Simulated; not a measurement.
**GeH+ (singlet): one geometry, many settings at distance Ge1–H2 = 3.431 Å**

Aim: run GeH+ (singlet) at one geometry under a spread of methods and options, and see what each costs and gives.

Program: an electronic-structure code, Gaussian basis. Level of theory: the settings change from run to run. These are calculated values, not measurements.

21 further runs of the same task are left out: 15 that didn't finish, 6 set aside as unsound or not needed.

### Step 1. The geometry

The geometry derives from a PBE0/def2-TZVP stationary point (not a proven minimum). One bond is set to the value named and the two fragments are kept rigid. No spin-orbit coupling is included. The filled d shell of Ge may be among the frozen orbitals whatever the setting's name suggests; the logs give the count.

2 atoms, charge 1, spin multiplicity 1.

Atoms are counted from 1 here; the program's logs count them from 0.

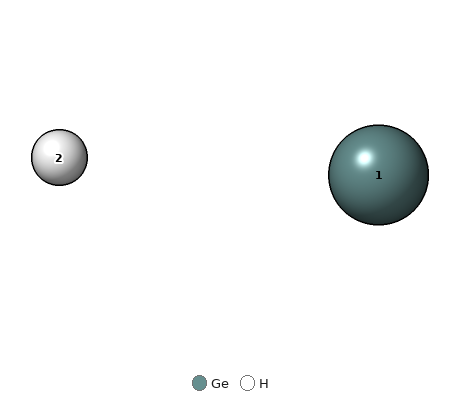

The structure; germanium teal, hydrogen white; atoms are numbered from 1 in the order of the file.

### Step 2. CASSCF(10,7)/6-31G

The input, in.yaml:

```yaml
crystal:
  periodic: [false, false, false]
  atoms:
    - {symbol: Ge, position_ang: [0.000000, 0.000000, 0.000000]}
    - {symbol: H, position_ang: [0.000000, 0.000000, 3.431000]}
basis:
  gaussian: {orbitals: 6-31G}
total_charge: 1
hamiltonian: {pseudopotentials: {relativity: scalar}}
correlation: {active_space: {window: {electrons: 10, orbitals: 7}}}
```

The run is started by

```sh
$ dft run in.yaml --threads 1 --pin off --events-out ev --progress --plain --max-ram 2393MiB
```

The log of the run:

```text
Functional definition: HF
  name "HF"
  cite "Fock, Z. Phys. 61, 126 (1930) doi:10.1007/BF01340294"
  parent pbe
  exchange = exact_x
  correlation = 0
288 factors; integrals over basis functions are off by at most 2.1e-4 eV
mean field evaluation 1: about -56937.1067 eV, gradient 1.5e1 eV
mean field evaluation 2: about -56937.1062 eV, gradient 1.5e1 eV
mean field evaluation 4: about -56939.4702 eV, gradient 2.4e0 eV
mean field evaluation 8: about -56939.4792 eV, gradient 1.7e-4 eV
mean field -56939.47924508 eV, -2092.4872672913 hartree, gradient 2.5e-6 eV, S^2 0.000000; 0 other end points of the search recorded, 0 dependent functions left out
reference -56939.47924508 eV, -2092.4872672913 hartree; 16, 16 occupied and 15, 15 virtual orbitals, 288 factors
state -56942.82465503 eV, -2092.6102088395 hartree
Total energy: -56942.82465503 eV, -2092.6102088395 hartree
Relativity: scalar
```

Run time: 1.5 s. Hardware: 1 thread of Arm Neoverse V1, shared host.

From the report: 441 determinants; active occupations 2.00, 2.00, 2.00, 1.97, 1.32, 0.68, 0.03.

### Step 3. CASSCF(2,3)/def2-TZVP

The input, in.yaml:

```yaml
crystal:
  periodic: [false, false, false]
  atoms:
    - {symbol: Ge, position_ang: [0.000000, 0.000000, 0.000000]}
    - {symbol: H, position_ang: [0.000000, 0.000000, 3.431000]}
basis:
  gaussian: {orbitals: def2-TZVP}
total_charge: 1
correlation: {active_space: {window: {electrons: 2, orbitals: 3}}}
accuracy: high
scf: {lower_state_search: full}
output: {forces: true}
```

The command is unchanged.

The log of the run:

```text
Functional definition: HF
  name "HF"
  cite "Fock, Z. Phys. 61, 126 (1930) doi:10.1007/BF01340294"
  parent pbe
  exchange = exact_x
  correlation = 0
619 factors; integrals over basis functions are off by at most 4.6e-9 eV
mean field evaluation 1: about -56472.9755 eV, gradient 1.4e1 eV
mean field evaluation 2: about -56472.9769 eV, gradient 1.4e1 eV
mean field evaluation 4: about -56475.6407 eV, gradient 3.2e0 eV
mean field evaluation 8: about -56475.6705 eV, gradient 2.3e-4 eV
mean field -56475.67054865 eV, -2075.4426120783 hartree, gradient 4.0e-8 eV, S^2 0.000000; 0 other end points of the search recorded, 0 dependent functions left out
reference -56475.67054865 eV, -2075.4426120783 hartree; 16, 16 occupied and 38, 38 virtual orbitals, 619 factors
state -56478.54635697 eV, -2075.5482960851 hartree
the calculation of the forces begins
Total energy: -56478.54635697 eV, -2075.5482960851 hartree
Atom 0 at     0.000000     0.000000     0.000000 Å, force    -0.000000     0.000000     0.320299 eV/Å
Atom 1 at     0.000000     0.000000     3.431000 Å, force     0.000000    -0.000000    -0.320299 eV/Å
Dipole moment:    -0.000000     0.000000    -0.075837 e Å
```

Run time: 3.9 s. Hardware: 1 thread of Arm Neoverse V1, shared host.

From the report: 9 determinants; active occupations 1.33, 0.67, 0.00.

### Step 4. NEVPT2(4,5)/cc-pVDZ

The input, in.yaml:

```yaml
crystal:
  periodic: [false, false, false]
  atoms:
    - {symbol: Ge, position_ang: [0.000000, 0.000000, 0.000000]}
    - {symbol: H, position_ang: [0.000000, 0.000000, 3.431000]}
basis:
  gaussian: {orbitals: cc-pVDZ, point_charges: [{charge: -0.50, position_ang: [3.575, -0.473, -0.268]}]}
total_charge: 1
correlation: {method: sc_nevpt2, electrons: outside_noble_gas, active_space: {window: {electrons: 4, orbitals: 5}, states: [{multiplicity: 1, weights: [1, 0.5]}]}}
```

Launched as before.

The log of the run:

```text
Functional definition: HF
  name "HF"
  cite "Fock, Z. Phys. 61, 126 (1930) doi:10.1007/BF01340294"
  parent pbe
  exchange = exact_x
  correlation = 0
568 factors; integrals over basis functions are off by at most 1.7e-7 eV
mean field evaluation 1: about -56473.8442 eV, gradient 1.4e1 eV
mean field evaluation 2: about -56473.8441 eV, gradient 1.4e1 eV
mean field evaluation 4: about -56476.8318 eV, gradient 1.9e0 eV
mean field evaluation 8: about -56476.8632 eV, gradient 2.2e-5 eV
mean field -56476.86319529 eV, -2075.4864410340 hartree, gradient 1.6e-6 eV, S^2 0.000000; 0 other end points of the search recorded, 0 dependent functions left out; unrestricted orbitals would lower it
reference -56476.86319529 eV, -2075.4864410340 hartree; 16, 16 occupied and 16, 16 virtual orbitals, 568 factors
state -56480.42877076 eV, -2075.6174735159 hartree
state -56480.29364590 eV, -2075.6125077689 hartree
state -56480.42877076 eV, -2075.6174735159 hartree; corrected -56481.00316175 eV, -2075.6385819953 hartree
state -56480.29364590 eV, -2075.6125077689 hartree; corrected -56480.89051487 eV, -2075.6344422988 hartree
Total energy: -56480.96561279 eV, -2075.6372020965 hartree
```

It took 1.1 s on 1 thread of Arm Neoverse V1, shared host.

From the report: 100 determinants; active occupations (of the averaged states) 1.94, 1.13, 0.55, 0.35, 0.03.

### Step 5. MP2 on UHF/def2-SVP

The input, in.yaml:

```yaml
crystal:
  periodic: [false, false, false]
  atoms:
    - {symbol: Ge, position_ang: [0.000000, 0.000000, 0.000000]}
    - {symbol: H, position_ang: [0.000000, 0.000000, 3.431000]}
basis:
  gaussian: {orbitals: def2-SVP}
total_charge: 1
magnetization: {spin_polarized: true, initial_magnetization: 0}
correlation: {method: mp2, electrons: all}
```

The command is unchanged.

The log of the run (excerpt; [...] marks lines left out):

```text
Functional definition: HF
  name "HF"
  cite "Fock, Z. Phys. 61, 126 (1930) doi:10.1007/BF01340294"
  parent pbe
[...]
367 factors; integrals over basis functions are off by at most 2.6e-4 eV
[...]
mean field -56471.37114969 eV, -2075.2846120809 hartree, gradient 5.5e-10 eV, S^2 0.984763; 13 other end points of the search recorded, 0 dependent functions left out
reference -56471.37114969 eV, -2075.2846120809 hartree; 16, 16 occupied and 21, 21 virtual orbitals, 367 factors
second order -5.36625475 eV of doubles, -0.00000000 eV of singles
Total energy: -56476.73740444 eV, -2075.4818183055 hartree
```

Wall time 1.8 s (1 thread of Arm Neoverse V1, shared host).

From the report: ⟨S²⟩ of the determinant 0.985 (pure singlet: 0.00). The determinant is far from a pure spin state, so its energy mixes those of several spin states (harmless only where they are near-degenerate, as at dissociation).

### Step 6. CCSDT on RHF/cc-pVTZ

The input, in.yaml:

```yaml
crystal:
  periodic: [false, false, false]
  atoms:
    - {symbol: Ge, position_ang: [0.000000, 0.000000, 0.000000]}
    - {symbol: H, position_ang: [0.000000, 0.000000, 3.431000]}
basis:
  gaussian: {orbitals: cc-pVTZ}
total_charge: 1
magnetization: {spin_polarized: false}
correlation: {method: ccsdt, electrons: outside_noble_gas}
output: {forces: true}
```

Same command.

The log of the run (excerpt; [...] marks lines left out):

```text
Functional definition: HF
  name "HF"
  cite "Fock, Z. Phys. 61, 126 (1930) doi:10.1007/BF01340294"
  parent pbe
[...]
532 factors; integrals over basis functions are off by at most 1.6e-7 eV
[...]
mean field -56476.75170019 eV, -2075.4823436649 hartree, gradient 8.2e-7 eV, S^2 0.000000; 1 other end points of the search recorded, 0 dependent functions left out; unrestricted orbitals would lower it
[...]
determinant -56476.75170019 eV, -2075.4823436649 hartree, with singles and doubles -56481.01003214 eV, -2075.6388344777 hartree
determinant -56473.74419946 eV, -2075.3718200514 hartree, with singles and doubles -56479.29493347 eV, -2075.5758057641 hartree
unrestricted determinant -56479.65168388 eV, -2075.5889160997 hartree, S^2 1.0110
14 core orbitals not correlated: weight in the atoms' cores, before any rotation towards them, 1.000 or more for the frozen orbitals, at most 0.000 for the correlated occupied ones
reference -56476.75170019 eV, -2075.4823436649 hartree; 2, 2 occupied and 41, 41 virtual orbitals, 532 factors
second order -2.67173375 eV of doubles, -0.00000000 eV of singles
cycle   1  -2.67572108 eV  change   -7.9e-1 eV  update   1.4e-1
[...]
cycle  20  -4.42578428 eV  change   -2.2e-8 eV  update   4.4e-8
WARN: these amplitudes may be one of several solutions (largest doubles amplitude 0.70, level shift 4.87 eV)
[...]
Total energy: -56481.17748448 eV, -2075.6449882373 hartree
Atom 0 at     0.000000     0.000000     0.000000 Å, force     0.000000    -0.000000     0.346300 eV/Å
Atom 1 at     0.000000     0.000000     3.431000 Å, force    -0.000000     0.000000    -0.346300 eV/Å
Dipole moment:    -0.000000    -0.000000    -0.060414 e Å
```

Wall time 15 s (1 thread of Arm Neoverse V1, shared host).

From the report: correlation -4.4258 eV; T1 0.064; largest double amplitude 0.70. The report flags that the cluster equations may have other roots.

### Step 7. BCCD(T) on RHF/STO-3G

The input, in.yaml:

```yaml
crystal:
  periodic: [false, false, false]
  atoms:
    - {symbol: Ge, position_ang: [0.000000, 0.000000, 0.000000]}
    - {symbol: H, position_ang: [0.000000, 0.000000, 3.431000]}
basis:
  gaussian: {orbitals: STO-3G}
total_charge: 1
magnetization: {spin_polarized: false}
correlation: {method: bccd_t, electrons: all}
accuracy: high
scf: {lower_state_search: off}
output: {forces: true}
```

The command is unchanged.

The log of the run (excerpt; [...] marks lines left out):

```text
Functional definition: HF
  name "HF"
  cite "Fock, Z. Phys. 61, 126 (1930) doi:10.1007/BF01340294"
  parent pbe
[...]
201 factors; integrals over basis functions are off by at most 8.6e-9 eV
[...]
mean field -55831.36179517 eV, -2051.7647021163 hartree, gradient 1.8e-8 eV, S^2 0.000000; 0 other end points of the search recorded, 0 dependent functions left out; unrestricted orbitals would lower it
reference -55831.36179517 eV, -2051.7647021163 hartree; 16, 16 occupied and 3, 3 virtual orbitals, 201 factors
second order -3.60608784 eV of doubles, -0.00000000 eV of singles
cycle   1  -2.30621810 eV  change    -1.0e0 eV  update   1.6e-1
[...]
cycle  27  -5.63899080 eV  change   7.7e-11 eV  update  9.2e-11
perturbative correction -0.00658056 eV, -0.0002418312 hartree
WARN: these amplitudes may be one of several solutions (largest doubles amplitude 0.84, level shift 12.00 eV)
[...]
Total energy: -55837.00736654 eV, -2051.9721730374 hartree
Atom 0 at     0.000000     0.000000     0.000000 Å, force     0.000000    -0.000000     0.188339 eV/Å
Atom 1 at     0.000000     0.000000     3.431000 Å, force     0.000000     0.000000    -0.188339 eV/Å
Dipole moment:     0.000000     0.000000    -0.099359 e Å
Checks for a lower state left out: starts, cluster_reference, orbital_swaps, neighbouring_geometries, increment
```

Wall time 0.88 s (1 thread of Arm Neoverse V1, shared host).

From the report: correlation -5.6456 eV; largest double amplitude 0.84. The report flags that the cluster equations may have other roots.

### Step 8. CCSD(T)/cc-pVTZ

The input, in.yaml:

```yaml
crystal:
  periodic: [false, false, false]
  atoms:
    - {symbol: Ge, position_ang: [0.000000, 0.000000, 0.000000]}
    - {symbol: H, position_ang: [0.000000, 0.000000, 3.431000]}
basis:
  gaussian: {orbitals: cc-pVTZ}
total_charge: 1
magnetization: {spin_polarized: false}
hamiltonian: {xc: {name: B3LYP}}
correlation: {method: ccsd_t, electrons: valence}
```

Same command.

The log of the run (excerpt; [...] marks lines left out):

```text
Functional definition: B3LYP
  name "B3LYP"
  cite "Stephens, Devlin, Chabalowski & Frisch, J. Phys. Chem. 98, 11623 (1994) doi:10.1021/j100096a001"
  cite "Becke, Phys. Rev. A 38, 3098 (1988) doi:10.1103/PhysRevA.38.3098"
  cite "Lee, Yang & Parr, Phys. Rev. B 37, 785 (1988) doi:10.1103/PhysRevB.37.785"
  cite "Vosko, Wilk & Nusair, Can. J. Phys. 58, 1200 (1980) doi:10.1139/p80-159"
[...]
349 factors; integrals over basis functions are off by at most 1.5e-3 eV
[...]
mean field -56523.19828236 eV, -2077.1892240767 hartree, gradient 2.6e-6 eV, S^2 0.000000; 2 other end points of the search recorded, 0 dependent functions left out; unrestricted orbitals would lower it
unrestricted determinant -56479.65168030 eV, -2075.5889159681 hartree, S^2 1.0110
9 core orbitals not correlated: weight in the atoms' cores, before any rotation towards them, 1.000 or more for the frozen orbitals, at most 0.000 for the correlated occupied ones
reference -56476.27518490 eV, -2075.4648320507 hartree; 7, 7 occupied and 41, 41 virtual orbitals, 349 factors
second order -5.11217207 eV of doubles, -0.39464583 eV of singles
cycle   1  -4.83553769 eV  change   -6.6e-1 eV  update   1.3e-1
[...]
cycle  16  -6.34350634 eV  change    4.1e-6 eV  update   9.4e-7
perturbative correction -0.45378816 eV, -0.0166764072 hartree
WARN: these amplitudes may be one of several solutions (largest doubles amplitude 0.63, level shift 6.17 eV)
Total energy: -56483.07247939 eV, -2075.7146280161 hartree
```

It took 2.8 s on 1 thread of Arm Neoverse V1, shared host.

From the report: correlation -6.7973 eV; T1 0.013; largest double amplitude 0.63. The orbitals are Kohn-Sham ones, so correlation energy and T1 don't compare with those on Hartree-Fock orbitals. The report flags that the cluster equations may have other roots.

### Step 9. BCCD(T)/pcseg-2

The input, in.yaml:

```yaml
crystal:
  periodic: [false, false, false]
  atoms:
    - {symbol: Ge, position_ang: [0.000000, 0.000000, 0.000000]}
    - {symbol: H, position_ang: [0.000000, 0.000000, 3.431000]}
basis:
  gaussian: {orbitals: pcseg-2}
total_charge: 1
magnetization: {spin_polarized: true, initial_magnetization: 0}
hamiltonian: {xc: {name: PBE}}
correlation: {method: bccd_t, electrons: outside_noble_gas, diis_vectors: 4}
scf: {lower_state_search: light}
```

Same command.

The log of the run (excerpt; [...] marks lines left out):

```text
Functional definition: PBE
  name "PBE"
  cite "Perdew, Burke & Ernzerhof, Phys. Rev. Lett. 77, 3865 (1996) doi:10.1103/PhysRevLett.77.3865"
  parent pbe
[...]
362 factors; integrals over basis functions are off by at most 1.5e-3 eV
[...]
mean field -56514.36998743 eV, -2076.8647902224 hartree, gradient 1.6e-8 eV, S^2 0.976835; 16 other end points of the search recorded, 0 dependent functions left out
14 core orbitals not correlated: weight in the atoms' cores, before any rotation towards them, 1.000 or more for the frozen orbitals, at most 0.000 for the correlated occupied ones
reference -56478.15959204 eV, -2075.5340827361 hartree; 2, 2 occupied and 41, 41 virtual orbitals, 362 factors
second order -1.10287293 eV of doubles, -0.25138049 eV of singles
cycle   1  -1.63794566 eV  change   -2.9e-1 eV  update   5.4e-2
[...]
cycle 132  -1.77260790 eV  change    5.2e-7 eV  update   1.8e-6
perturbative correction -0.02858491 eV, -0.0010504761 hartree
Total energy: -56479.96078485 eV, -2075.6002753508 hartree
```

Run time: 19 s. Hardware: 1 thread of Arm Neoverse V1, shared host.

From the report: ⟨S²⟩ of the determinant 0.977 (pure singlet: 0.00); correlation -1.8012 eV; largest double amplitude 0.10. The determinant is far from a pure spin state, so its energy mixes those of several spin states (harmless only where they are near-degenerate, as at dissociation).

### Step 10. NEVPT2(4,4)/cc-pVDZ

The input, in.yaml:

```yaml
crystal:
  periodic: [false, false, false]
  atoms:
    - {symbol: Ge, position_ang: [0.000000, 0.000000, 0.000000]}
    - {symbol: H, position_ang: [0.000000, 0.000000, 3.431000]}
basis:
  gaussian: {orbitals: cc-pVDZ}
total_charge: 1
correlation: {method: sc_nevpt2, electrons: valence, active_space: {window: {electrons: 4, orbitals: 4}}}
output: {forces: true}
```

The command is unchanged.

The log of the run (excerpt; [...] marks lines left out):

```text
Functional definition: HF
  name "HF"
  cite "Fock, Z. Phys. 61, 126 (1930) doi:10.1007/BF01340294"
  parent pbe
[...]
373 factors; integrals over basis functions are off by at most 3.3e-4 eV
[...]
mean field -56474.80119156 eV, -2075.4106637947 hartree, gradient 7.1e-7 eV, S^2 0.000000; 0 other end points of the search recorded, 0 dependent functions left out; unrestricted orbitals would lower it
reference -56474.80119156 eV, -2075.4106637947 hartree; 16, 16 occupied and 16, 16 virtual orbitals, 373 factors
state -56478.09246207 eV, -2075.5316157552 hartree
state -56478.09246207 eV, -2075.5316157552 hartree; corrected -56479.11409800 eV, -2075.5691601828 hartree
[...]
Total energy: -56479.11409800 eV, -2075.5691601828 hartree
Atom 0 at     0.000000     0.000000     0.000000 Å, force     0.000000     0.000000     0.296703 eV/Å
Atom 1 at     0.000000     0.000000     3.431000 Å, force    -0.000000    -0.000000    -0.296703 eV/Å
Dipole moment:     0.000000     0.000000    -0.076227 e Å
```

Run time: 1.2 s. Hardware: 1 thread of Arm Neoverse V1, shared host.

From the report: 18 determinants; active occupations 1.96, 1.32, 0.68, 0.04.

### Step 11. The runs in one table

 † marks a result that the program doubts.

| level | correlated | functions | energy (eV) | time |
| --- | --- | --- | --- | --- |
| CASSCF(10,7)/6-31G (relativity set) |  | 31 | -56942.8247 | 1.5 s |
| CASSCF(2,3)/def2-TZVP |  | 54 | -56478.5464 | 3.9 s |
| NEVPT2(4,5)/cc-pVDZ (mean of several states, beside a point charge) | outside noble gas | 32 | -56480.9656 | 1.1 s |
| MP2 on UHF/def2-SVP | all | 37 | -56476.7374 | 1.8 s |
| CCSDT on RHF/cc-pVTZ † | outside noble gas | 57 | -56481.1775 | 15 s |
| BCCD(T) on RHF/STO-3G † | all | 19 | -55837.0074 | 0.88 s |
| CCSD(T)/cc-pVTZ (on B3LYP orbitals) † | valence | 57 | -56483.0725 | 2.8 s |
| BCCD(T)/pcseg-2 (on PBE orbitals) | outside noble gas | 57 | -56479.9608 | 19 s |
| NEVPT2(4,4)/cc-pVDZ | valence | 32 | -56479.1141 | 1.2 s |

### Step 12. Results

| quantity | value |
| --- | --- |
| runs | 9 |
| quickest | BCCD(T) on RHF/STO-3G †, 0.88 s |
| slowest | BCCD(T)/pcseg-2 (on PBE orbitals), 19 s |

What this shows: Total energies in different bases, with other cores or another treatment of relativity can't be set against each other. BCCD(T)/pcseg-2 (on PBE orbitals) took 22 times as long as BCCD(T) on RHF/STO-3G †; the jobs differ in more than the method.
